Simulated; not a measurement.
# SiH2Cl2 on WC (100), part 2 of 3

This session takes WC and sets out to adsorb SiH2Cl2 from several starts and take the binding apart.

DFT PBE+D3(BJ), scalar-relativistic, plane waves, PAW.

## 3. SiH2Cl2, tilted, over a top (W) site

The input, input.yaml:

```yaml
crystal:
  lattice:
    - [5.6653313024, 0.0, 0.0]
    - [0.0, 5.8038113753, 0.0]
    - [0.0, 0.0, 26.9529561048]
  atoms:
    - { symbol: C, position: [0.25, 0.0, 0.2968134541] }
    - { symbol: C, position: [0.25, 0.5, 0.2968134541] }
    - { symbol: C, position: [0.75, 0.0, 0.2968134541] }
    - { symbol: C, position: [0.75, 0.5, 0.2968134541] }
    - { symbol: W, position: [0.0, 0.75, 0.3278938303] }
    - { symbol: W, position: [0.0, 0.25, 0.3278938303] }
    - { symbol: W, position: [0.5, 0.75, 0.3278938303] }
    - { symbol: W, position: [0.5, 0.25, 0.3278938303] }
    - { symbol: C, position: [0.25, 0.75, 0.3900545827] }
    - { symbol: C, position: [0.25, 0.25, 0.3900545827] }
    - { symbol: C, position: [0.75, 0.75, 0.3900545827] }
    - { symbol: C, position: [0.75, 0.25, 0.3900545827] }
    - { symbol: W, position: [0.0, 0.5, 0.4215201768] }
    - { symbol: W, position: [0.0, 0.0, 0.4215201768] }
    - { symbol: W, position: [0.5, 0.5, 0.4215201768] }
    - { symbol: W, position: [0.5, 0.0, 0.4215201768] }
    - { symbol: C, position: [0.25, 0.5, 0.4843408076] }
    - { symbol: C, position: [0.25, 0.0, 0.4843408076] }
    - { symbol: C, position: [0.75, 0.5, 0.4843408076] }
    - { symbol: C, position: [0.75, 0.0, 0.4843408076] }
    - { symbol: W, position: [0.0, 0.25, 0.5133170896] }
    - { symbol: W, position: [0.0, 0.75, 0.5133170896] }
    - { symbol: W, position: [0.5, 0.25, 0.5133170896] }
    - { symbol: W, position: [0.5, 0.75, 0.5133170896] }
    - { symbol: Cl, position: [0.5, 0.75, 0.6409468748] }
    - { symbol: Si, position: [0.5119526462, 0.9984739775, 0.6972152854] }
    - { symbol: Cl, position: [0.722782699, 0.8784748531, 0.7555539698] }
    - { symbol: H, position: [0.6125637406, 1.2131812096, 0.6774141178] }
    - { symbol: H, position: [0.2717007363, 1.042537275, 0.7155583569] }
basis:
  ecutwfc: 420
kpoints:
  mp_grid: { grid: [4, 3, 1] }
hamiltonian:
  xc: pbe
  dispersion: d3bj
scf:
  occupations: { method: gaussian, width: 0.1 }
output:
  forces: true
  eigenvalues: true
  write_density: true
  write_potential: true
  elf: true
  volumetric_format: npy
relax:
  adjacent_minimum: "off"
  f_tol: 0.04
  max_steps: 100
  constraints: [{ sites: [0, 1, 2, 3, 4, 5, 6, 7, 8, 9, 10, 11] }]
efield:
  axis: 3
  dipole_correction: true
  ramp_width: 0.04
```

On the command line:

```bash
$ dft run input.yaml --threads 4 --pin off --max-ram 10240MiB --backend cpu --events-out ev --progress --plain --runs-dir out
```

Log:

```text
Warning: RAYON_NUM_THREADS=4 ignored (pool sized by the plan → 4); use --threads N
[... 12 set-up lines as earlier in the session ...]
Crystal: 29 atoms, lattice volume = 886.227 Å³
Basis set: ecut = 420 eV, 17363 PW (Γ), exchange–correlation on 80×80×384 points (8 copies of the dense FFT grid, shifted against one another)
Bands: 147, of which v1, the nominal top of the filled ones, is band 118 counted from 1 (117 counted from 0)
[... 2 set-up lines as earlier in the session ...]
k-points: 7 of 12 (time reversal used)
[... 14 set-up lines as earlier in the session ...]
SCF iter   1: F=—  HF=-130455.551524 eV  |F-HF|=—  |Δ(HF+E_count)|=         —  Δρ=1.65e-2  dr2=6.05e1  ethr=1.77e-3  p=-0.058 e·Å  D=-1.19e-2 V/Å  ΔV_dip=0.32 eV  dr2_dipole=2.14e1  V_vac-E_F(+/−)=6.10/5.78 eV  ⟨swp⟩=8.9  Hψ=5332  notcnv=0  defer=33
efield: sawtooth ramp at fractional position 0.0062 (placed from the atoms, in the widest stretch of the axis that holds none; the zero of the levels goes with the place), width 0.0400; the density the first Hamiltonian is built on has a dipole p = -0.058 e·Å; the dipole correction subtracts the counter field D = -1.19e-2 V/Å, which shifts the + side's vacuum level by +0.32 eV against the − side's; the planar-averaged density in the ramp window peaks in size at 6.6e-5 e/Å³
preconditioner: auto → LDOS  [metal: Δε(μ)=0.063 eV  Ē_g=7.890 eV  σ=0.100 eV  W_gap=0.34  n_scr=144 (ndim 8)  ℏωp=14.8 eV  f_vac=0.552  D(μ)=15.80/eV (n_scr^D=94)  β→1.0]
SCF iter   2: F=—  HF=-130454.565752 eV  |F-HF|=—  |Δ(HF+E_count)|=   9.86e-1  Δρ=7.99e-3  dr2=1.30e0  ethr=1.77e-3  p=0.161 e·Å  D=3.28e-2 V/Å  ΔV_dip=-0.88 eV  dr2_dipole=2.40e-2  V_vac-E_F(+/−)=4.96/5.84 eV  ⟨swp⟩=2.4  Hψ=1534  notcnv=0  defer=142
SCF iter   3: F=—  HF=-130454.434140 eV  |F-HF|=—  |Δ(HF+E_count)|=   1.32e-1  Δρ=3.24e-3  dr2=1.64e-1  ethr=5.53e-4  p=0.130 e·Å  D=2.66e-2 V/Å  ΔV_dip=-0.72 eV  dr2_dipole=3.62e-3  V_vac-E_F(+/−)=5.17/5.88 eV  ⟨swp⟩=2.1  Hψ=1599  notcnv=0  defer=139
SCF iter   4: F=—  HF=-130454.410739 eV  |F-HF|=—  |Δ(HF+E_count)|=   2.34e-2  Δρ=1.49e-3  dr2=7.82e-2  ethr=6.94e-5  p=0.174 e·Å  D=3.56e-2 V/Å  ΔV_dip=-0.96 eV  dr2_dipole=1.77e-2  V_vac-E_F(+/−)=4.93/5.89 eV  ⟨swp⟩=3.0  Hψ=1499  notcnv=0  defer=139
SCF iter   5: F=—  HF=-130454.408328 eV  |F-HF|=—  |Δ(HF+E_count)|=   2.41e-3  Δρ=7.29e-4  dr2=1.95e-2  ethr=3.31e-5  p=0.175 e·Å  D=3.58e-2 V/Å  ΔV_dip=-0.97 eV  dr2_dipole=4.46e-3  V_vac-E_F(+/−)=4.94/5.91 eV  ⟨swp⟩=2.0  Hψ=1388  notcnv=0  defer=139
SCF iter   6: F=—  HF=-130454.407341 eV  |F-HF|=—  |Δ(HF+E_count)|=   9.87e-4  Δρ=1.78e-4  dr2=5.67e-4  ethr=8.24e-6  p=0.178 e·Å  D=3.63e-2 V/Å  ΔV_dip=-0.98 eV  dr2_dipole=4.80e-5  V_vac-E_F(+/−)=4.93/5.91 eV  ⟨swp⟩=2.0  Hψ=1350  notcnv=0  defer=139
SCF iter   7: F=—  HF=-130454.407399 eV  |F-HF|=—  |Δ(HF+E_count)|=   5.76e-5  Δρ=8.80e-5  dr2=7.17e-5  ethr=2.40e-7  p=0.179 e·Å  D=3.66e-2 V/Å  ΔV_dip=-0.99 eV  dr2_dipole=2.08e-6  V_vac-E_F(+/−)=4.92/5.91 eV  ⟨swp⟩=3.0  Hψ=1580  notcnv=0  defer=139
SCF iter   8: F=-130454.407422 eV  HF=-130454.407435 eV  |F-HF|=1.30e-5  |Δ(HF+E_count)|=   3.61e-5  Δρ=4.42e-5  dr2=2.55e-5  ethr=1.69e-8  p=0.178 e·Å  D=3.63e-2 V/Å  ΔV_dip=-0.98 eV  dr2_dipole=8.17e-6  V_vac-E_F(+/−)=4.93/5.91 eV  ⟨swp⟩=34.1  Hψ=14612  notcnv=0
SCF 1 converged in 8 iterations: F = -130454.407422 eV  dr2 = 2.55e-5
relax step   1: F+E_penalty+E_count = -130454.40742169 eV  Δ(F+E_penalty+E_count) = +0.000e0 eV  max|allowed force component| = 5.061e-1 eV/Å  Δτ_max = 0.0000 Å  (8 SCF iters, dr2 threshold 4.00e-5 eV, accepted)
[... from here on, the SCF cycles and remarks between the steps are left out, and one step in 2 is shown ...]
relax step   2: F+E_penalty+E_count = -130454.45677989 eV  Δ(F+E_penalty+E_count) = -4.936e-2 eV  max|allowed force component| = 1.250e-1 eV/Å  Δτ_max = 0.1932 Å  (7 SCF iters, dr2 threshold 1.60e-5 eV, accepted)
relax step   4: F+E_penalty+E_count = -130454.50805248 eV  Δ(F+E_penalty+E_count) = -2.825e-2 eV  max|allowed force component| = 8.949e-2 eV/Å  Δτ_max = 0.1988 Å  (10 SCF iters, accepted)
relax step   6: F+E_penalty+E_count = -130454.56144218 eV  Δ(F+E_penalty+E_count) = -2.763e-2 eV  max|allowed force component| = 1.027e-1 eV/Å  Δτ_max = 0.1931 Å  (7 SCF iters, dr2 threshold 8.84e-6 eV, accepted)
relax step   8: F+E_penalty+E_count = -130454.62471488 eV  Δ(F+E_penalty+E_count) = -3.237e-2 eV  max|allowed force component| = 1.266e-1 eV/Å  Δτ_max = 0.1965 Å  (7 SCF iters, dr2 threshold 6.21e-6 eV, accepted)
relax step  10: F+E_penalty+E_count = -130454.68212134 eV  Δ(F+E_penalty+E_count) = -2.614e-2 eV  max|allowed force component| = 8.672e-2 eV/Å  Δτ_max = 0.1908 Å  (8 SCF iters, dr2 threshold 8.60e-6 eV, accepted)
relax step  12: F+E_penalty+E_count = -130454.73847761 eV  Δ(F+E_penalty+E_count) = -3.011e-2 eV  max|allowed force component| = 1.927e-1 eV/Å  Δτ_max = 0.1988 Å  (7 SCF iters, dr2 threshold 5.49e-6 eV, accepted)
relax step  14: F+E_penalty+E_count = -130454.83288528 eV  Δ(F+E_penalty+E_count) = -7.289e-2 eV  max|allowed force component| = 2.142e-1 eV/Å  Δτ_max = 0.1961 Å  (7 SCF iters, dr2 threshold 1.00e-4 eV, accepted)
relax step  16: F+E_penalty+E_count = -130455.04576393 eV  Δ(F+E_penalty+E_count) = -1.298e-1 eV  max|allowed force component| = 3.009e-1 eV/Å  Δτ_max = 0.1949 Å  (8 SCF iters, dr2 threshold 2.53e-5 eV, accepted)
relax step  18: F+E_penalty+E_count = -130455.62814873 eV  Δ(F+E_penalty+E_count) = -3.593e-1 eV  max|allowed force component| = 7.353e-1 eV/Å  Δτ_max = 0.1994 Å  (6 SCF iters, dr2 threshold 1.00e-4 eV, accepted)
relax step  20: F+E_penalty+E_count = -130456.53069009 eV  Δ(F+E_penalty+E_count) = -4.607e-1 eV  max|allowed force component| = 7.046e-1 eV/Å  Δτ_max = 0.1940 Å  (6 SCF iters, dr2 threshold 1.00e-4 eV, accepted)
relax step  22: F+E_penalty+E_count = -130457.41419353 eV  Δ(F+E_penalty+E_count) = -4.477e-1 eV  max|allowed force component| = 8.219e-1 eV/Å  Δτ_max = 0.1951 Å  (5 SCF iters, dr2 threshold 1.00e-4 eV, accepted)
relax step  24: F+E_penalty+E_count = -130458.28932394 eV  Δ(F+E_penalty+E_count) = -3.768e-1 eV  max|allowed force component| = 5.137e-1 eV/Å  Δτ_max = 0.1950 Å  (6 SCF iters, dr2 threshold 1.00e-4 eV, accepted)
relax step  26: F+E_penalty+E_count = -130458.74165935 eV  Δ(F+E_penalty+E_count) = -1.771e-1 eV  max|allowed force component| = 4.711e-1 eV/Å  Δτ_max = 0.1948 Å  (6 SCF iters, dr2 threshold 6.10e-5 eV, accepted)
relax step  28: F+E_penalty+E_count = -130458.93088309 eV  Δ(F+E_penalty+E_count) = -8.737e-2 eV  max|allowed force component| = 3.047e-1 eV/Å  Δτ_max = 0.2000 Å  (6 SCF iters, dr2 threshold 1.00e-4 eV, accepted)
relax step  30: F+E_penalty+E_count = -130458.97697136 eV  Δ(F+E_penalty+E_count) = -5.293e-3 eV  max|allowed force component| = 1.292e-1 eV/Å  Δτ_max = 0.1256 Å  (7 SCF iters, dr2 threshold 5.66e-6 eV, accepted)
relax step  32: F+E_penalty+E_count = -130458.98443127 eV  Δ(F+E_penalty+E_count) = -2.571e-3 eV  max|allowed force component| = 4.706e-2 eV/Å  Δτ_max = 0.0273 Å  (6 SCF iters, dr2 threshold 1.86e-6 eV, accepted)
relax step  34: F+E_penalty+E_count = -130459.00092502 eV  Δ(F+E_penalty+E_count) = -1.360e-2 eV  max|allowed force component| = 2.307e-1 eV/Å  Δτ_max = 0.1963 Å  (8 SCF iters, dr2 threshold 2.25e-6 eV, accepted)
relax step  36: F+E_penalty+E_count = -130459.04725432 eV  Δ(F+E_penalty+E_count) = -3.642e-2 eV  max|allowed force component| = 4.102e-1 eV/Å  Δτ_max = 0.1960 Å  (5 SCF iters, dr2 threshold 1.00e-4 eV, accepted)
relax step  38: F+E_penalty+E_count = -130459.17272846 eV  Δ(F+E_penalty+E_count) = -6.042e-2 eV  max|allowed force component| = 2.109e-1 eV/Å  Δτ_max = 0.1963 Å  (6 SCF iters, dr2 threshold 1.00e-4 eV, accepted)
relax step  40: F+E_penalty+E_count = -130459.29939705 eV  Δ(F+E_penalty+E_count) = -5.659e-2 eV  max|allowed force component| = 1.872e-1 eV/Å  Δτ_max = 0.1949 Å  (6 SCF iters, dr2 threshold 1.23e-5 eV, accepted)
relax step  42: F+E_penalty+E_count = -130459.40376318 eV  Δ(F+E_penalty+E_count) = -4.988e-2 eV  max|allowed force component| = 2.161e-1 eV/Å  Δτ_max = 0.1944 Å  (6 SCF iters, dr2 threshold 3.64e-5 eV, accepted)
relax step  44: F+E_penalty+E_count = -130459.52367643 eV  Δ(F+E_penalty+E_count) = -6.866e-2 eV  max|allowed force component| = 2.467e-1 eV/Å  Δτ_max = 0.1962 Å  (6 SCF iters, dr2 threshold 3.42e-5 eV, accepted)
relax step  46: F+E_penalty+E_count = -130459.56782987 eV  Δ(F+E_penalty+E_count) = +8.901e-3 eV  max|allowed force component| = 2.524e-1 eV/Å  Δτ_max = 0.1829 Å  (6 SCF iters, dr2 threshold 6.80e-5 eV, rejected (line search))
relax step  48: F+E_penalty+E_count = -130459.59462305 eV  Δ(F+E_penalty+E_count) = -2.605e-3 eV  max|allowed force component| = 9.089e-2 eV/Å  Δτ_max = 0.0402 Å  (5 SCF iters, dr2 threshold 4.31e-5 eV, accepted)
relax step  49: F+E_penalty+E_count = -130459.59604062 eV  Δ(F+E_penalty+E_count) = -1.418e-3 eV  max|allowed force component| = 3.696e-2 eV/Å  Δτ_max = 0.0164 Å  (7 SCF iters, accepted)
WARN: The output density's exchange-correlation potential varies sharply where the density is thin. Do not read a vacuum level from v_tot or v_xc, or from such a field of the output density. On a cell that repeats whose density bears no net charge and no dipole along the vacuum's axis use v_es (v_loc + v_h of the components); under efield.dipole_correction with no amplitude use v_es + v_field, which holds any external_charges[].barrier, or the levels of the report's work_function block, which leave it out; under a non-zero efield.amplitude the vacuum is tilted and has no level; on a cell that repeats and bears such a dipole with no correction it is tilted too, and efield.dipole_correction with no amplitude gives each side of its ramp a level where efield: is served; in a cell that repeats whose density bears a net charge (total_charge, or a fill off its count) it is curved and has none; of a slab under crystal.periodic whose density bears no net charge use v_es, which has a level on each side, short of where the two are joined; of another it falls or rises all the way out and has none; of a slab beside external_charges read slab_vacuum_level instead, which it has where they leave it neutral. The grid or the basis barely resolves most such structure, and the values can differ between equally converged runs; as a rule a tighter scf.convergence.dr2_threshold does not remove it. Where the density itself ripples (under the LDA too) a higher basis.ecutwfc lessens it. The files hold the spikes' plane waves up to the density's cutoff. Files: v_tot_of_output_density and the like, and their columns of v_z.tsv (output.write_potential); v_xc_of_output_density and the like, and their columns of v_comp_z.tsv (output.write_potential_components). Measured: with its Gaussian average of σ = 0.25 Å subtracted twice, the exchange-correlation potential is over 0.1 eV at 2 of the grid points where the equally averaged density (valence and model cores) is under 1e-3 e/Å³, and 0.108 eV at the most among them, at an averaged density of 7.9e-8 e/Å³. The input density's (outcome.potential() and, of a run that writes arrays, v_tot and v_xc) is over 0.1 eV, so measured, at 14 points of its own thin density, 0.165 eV at the most. See output.write_potential in the manual, Limitations
SCF converged after 7 iterations
Free energy (F): -130459.596041 eV
Harris-Foulkes:  -130459.596041 eV  (|F-HF|=4.84e-8)
Internal energy: -130459.555063 eV  (E = F + TS)
E sigma→0 (E₀):  -130459.575552 eV
Entropy (-TS):   -0.040978 eV (-1.413 meV/atom)
Fermi energy:    3.164561 eV
Dipole field:    D = 0.059269 V/Å  (p = 0.290276 e·Å, saw-weighted, corrected)
Work function:   Φ+ = 4.3158 eV   Φ− = 5.9132 eV
Levels:          The Fermi level and band energies are counted from a zero that moves with the ramp; work functions are not
--- Per-component energies (eV) ---
  E_band       = -4575.727798
  E_kinetic    = 6863.648174
  E_local      = -337309.486801  (includes V_loc(G=0)·N_el)
  E_nonlocal   = 398.711995
  E_hartree    = 165451.719864
  E_xc         = -4072.181596
  E_vxc        = -3900.562104  (∫ρ·V_xc dr)
  E_paw        = -105764.698226  (= ΣΔE_a)
  E_vpaw       = -1568.149617  (= ΣTr[D̂ρ^β])
  E_aug_tail   = -0.002955  (compensation charges beyond the density's cutoff)
  E_efield     = 0.008602  (sawtooth field / dipole correction)
  E_vefield    = 36.684043  (∫n·V_field dr)
  E_ewald      = 143981.899588
  E_disp       = -9.173708  (pairwise vdW)
  E_smearing   = -0.040978  (= −TS)
  E_closure    = -0.000000  (closes the sum)
  Σ components = -130459.596041   (vs F -130459.596041, Δ=0.00e0)
--- Forces (eV/Å), atoms counted from 1 ---
  atom   1  C     -0.00029334    -0.01224361     2.52867705
  atom   2  C     -0.00020322     0.00013635     2.53577304
  atom   3  C      0.00036735    -0.00150684     2.50272276
  atom   4  C      0.00025210    -0.02466022     2.52701349
  atom   5  W      0.08876247     0.02593293    -2.51810707
  atom   6  W      0.02971079     0.01341201    -2.60153762
  atom   7  W     -0.08883863     0.02648060    -2.51970243
  atom   8  W     -0.03029333     0.01282196    -2.60279377
  atom   9  C     -0.00022283    -0.04279987    -0.03238223
  atom  10  C      0.00045799     0.04990271     0.02045748
  atom  11  C     -0.00031588    -0.13982702     0.05922099
  atom  12  C     -0.00119251     0.09462546     0.07965882
  atom  13  W      0.00422975    -0.00764801    -0.01194355
  atom  14  W      0.00417298     0.01755640    -0.00587885
  atom  15  W     -0.00365077    -0.01413254     0.01192916
  atom  16  W     -0.00146726     0.02174991     0.02189626
  atom  17  C      0.01372821    -0.00171753     0.00420568
  atom  18  C      0.01715742     0.01025494     0.01830569
  atom  19  C     -0.00921707     0.00307653    -0.02167590
  atom  20  C     -0.02144123     0.00193902     0.01647178
  atom  21  W      0.01362238    -0.01051529    -0.01006771
  atom  22  W      0.00243445    -0.03531337     0.03665509
  atom  23  W     -0.00942694    -0.01201235    -0.03696232
  atom  24  W      0.00109952    -0.02618980     0.00319743
  atom  25  Cl    -0.01367026     0.01467477     0.00364037
  atom  26  Si     0.00146544     0.01538941    -0.00093391
  atom  27  Cl     0.00364031     0.00693467    -0.00795556
  atom  28  H      0.00190012     0.01091576     0.00811138
  atom  29  H     -0.00279403     0.00277282    -0.00814830
  max |Σ_I F_I| component: 1.53e-4 eV/Å
--- Band table (eV; the first three rows and the last of 7) ---
[... 4 lines left out ...]
--- Relaxed structure (49 steps of the walk, 48 accepted, 0 SCFs on fresh bases) ---
  F+E_penalty+E_count = -130459.59604062 eV   max|allowed force component| = 3.696e-2 eV/Å
  atoms:
    - { symbol: C, position: [0.25000000000000006, 0.0, 0.2968134541] }
    - { symbol: C, position: [0.25000000000000006, 0.5, 0.2968134541] }
    - { symbol: C, position: [0.7500000000000002, 0.0, 0.2968134541] }
    - { symbol: C, position: [0.7500000000000002, 0.5, 0.2968134541] }
    - { symbol: W, position: [0.0, 0.75, 0.3278938303000001] }
    - { symbol: W, position: [0.0, 0.25, 0.3278938303000001] }
    - { symbol: W, position: [0.5000000000000001, 0.75, 0.3278938303000001] }
    - { symbol: W, position: [0.5000000000000001, 0.25, 0.3278938303000001] }
    - { symbol: C, position: [0.25000000000000006, 0.75, 0.3900545827] }
    - { symbol: C, position: [0.25000000000000006, 0.25, 0.3900545827] }
    - { symbol: C, position: [0.7500000000000002, 0.75, 0.3900545827] }
    - { symbol: C, position: [0.7500000000000002, 0.25, 0.3900545827] }
    - { symbol: W, position: [-0.0005222756441027969, 0.49927977101896476, 0.4215046738738889] }
    - { symbol: W, position: [-3.8141015893051814e-5, 0.0009192697162255263, 0.4215240951712736] }
    - { symbol: W, position: [0.5005135219007899, 0.49931090594349087, 0.4214882071803303] }
    - { symbol: W, position: [0.5000245608737549, 0.0008926739097494809, 0.42150704599542343] }
    - { symbol: C, position: [0.24994821432506314, 0.5040123783930334, 0.4843244587887855] }
    - { symbol: C, position: [0.24992266855486842, 0.004344666755839457, 0.4817752253669989] }
    - { symbol: C, position: [0.7500407629595508, 0.4976617253901528, 0.48459279474429295] }
    - { symbol: C, position: [0.7501364123638921, 0.0044681075609325355, 0.4845232002729719] }
    - { symbol: W, position: [0.00145416330201218, 0.25362129367985814, 0.5149397846874353] }
    - { symbol: W, position: [0.0037606559758282146, 0.7504176651516631, 0.5127325667174875] }
    - { symbol: W, position: [0.49850673035539966, 0.2536249307864867, 0.5149750096587159] }
    - { symbol: W, position: [0.4963216221054325, 0.7503408651978669, 0.5127873717399347] }
    - { symbol: Cl, position: [0.7504871253389043, 0.7178213430423174, 0.5873421887823677] }
    - { symbol: Si, position: [0.25000451195583506, 0.9640976468431375, 0.5753344571328246] }
    - { symbol: Cl, position: [0.24978662776200722, 1.3681450860178257, 0.5927802569185551] }
    - { symbol: H, position: [0.7499389360584522, 1.2464208269039119, 0.5608414373075986] }
    - { symbol: H, position: [0.25033539622307427, 0.922348354676749, 0.6300848530198129] }
```

It took 42 min on 4 threads of Arm Neoverse V1, shared host; peak memory 2.8 GiB.

Step by step:

| step | E - E(step 1) (eV/cell) | largest force component (eV/Å) |
| --- | --- | --- |
| 1 | 0.0000 | 0.5061 |
| 2 | -0.0494 | 0.1250 |
| 3 | -0.0724 | 0.1405 |
| 4 | -0.1006 | 0.0895 |
| 5 | -0.1264 | 0.1476 |
| 6 | -0.1540 | 0.1027 |
| 7 | -0.1849 | 0.1133 |
| 8 | -0.2173 | 0.1266 |
| 9 | -0.2486 | 0.1084 |
| 10 | -0.2747 | 0.0867 |
| 11 | -0.3009 | 0.0926 |
| 12 | -0.3311 | 0.1927 |
| 13 | -0.3526 | 0.3637 |
| 14 | -0.4255 | 0.2142 |
| 15 | -0.5086 | 0.2699 |
| 16 | -0.6383 | 0.3009 |
| 17 | -0.8614 | 0.5722 |
| 18 | -1.2207 | 0.7353 |
| 19 | -1.6626 | 0.7049 |
| 20 | -2.1233 | 0.7046 |
| 21 | -2.5590 | 0.7447 |
| 22 | -3.0068 | 0.8219 |
| 23 | -3.5051 | 0.8407 |
| 24 | -3.8819 | 0.5137 |
| 25 | -4.1571 | 0.4041 |
| 26 | -4.3342 | 0.4711 |
| 27 | -4.4361 | 0.7641 |
| 28 | -4.5235 | 0.3047 |
| 29 | -4.5643 | 0.1887 |
| 30 | -4.5695 | 0.1292 |
| 31 | -4.5744 | 0.0746 |
| 32 | -4.5770 | 0.0471 |
| 33 | -4.5799 | 0.0752 |
| 34 | -4.5935 | 0.2307 |
| 35 | -4.6034 | 0.4256 |
| 36 | -4.6398 | 0.4102 |
| 37 | -4.7049 | 0.4083 |
| 38 | -4.7653 | 0.2109 |
| 39 | -4.8354 | 0.2147 |
| 40 | -4.8920 | 0.1872 |
| 41 | -4.9465 | 0.2188 |
| 42 | -4.9963 | 0.2161 |
| 43 | -5.0476 | 0.2000 |
| 44 | -5.1163 | 0.2467 |
| 45 | -5.1693 | 0.2607 |
| 46 | -5.1604 | 0.2524 |
| 47 | -5.1846 | 0.2326 |
| 48 | -5.1872 | 0.0909 |
| 49 | -5.1886 | 0.0370 |

Step 1 is the start. Step 46 was tried and not accepted.

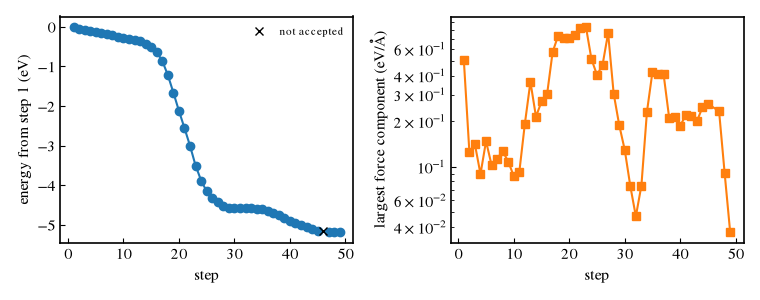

Energy and largest force along the relaxation.

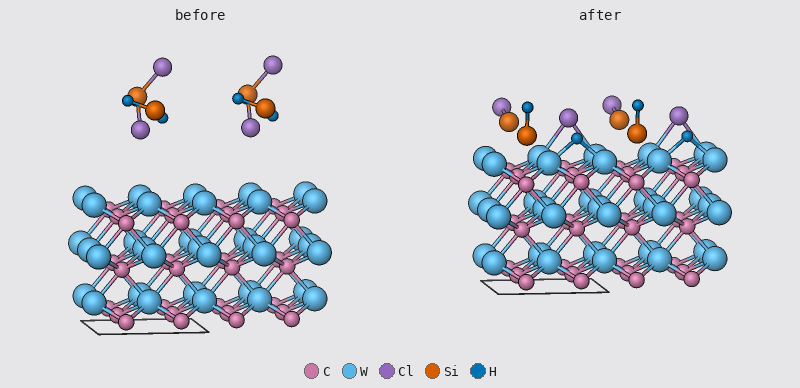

Before and after, at one scale.

From the log: work function 4.32 eV (top face), 5.91 eV (bottom face); dipole along +c 0.290 e·Å per cell.

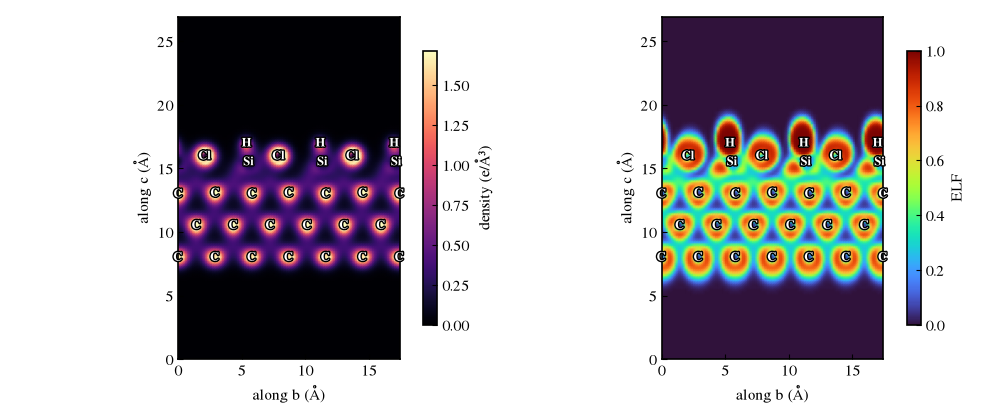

Density (left) and ELF (right) in a lattice plane of the grid's cell (edges 5.80 and 26.95 Å, at 0.250 of the third edge), which holds C and Si and Cl and H. Only atoms in the plane are labelled. Both are smooth fields of the valence electrons: close to the nuclei they are not physical.

Maxima of ELF outside the ion cores: 1.00 at H; 0.92 beside Cl, off the lines to its neighbours, 0.8 Å from Cl; 0.90 beside Si, off the lines to its neighbours, 1.0 Å from Si.

(Continued in part 3 of 3.)
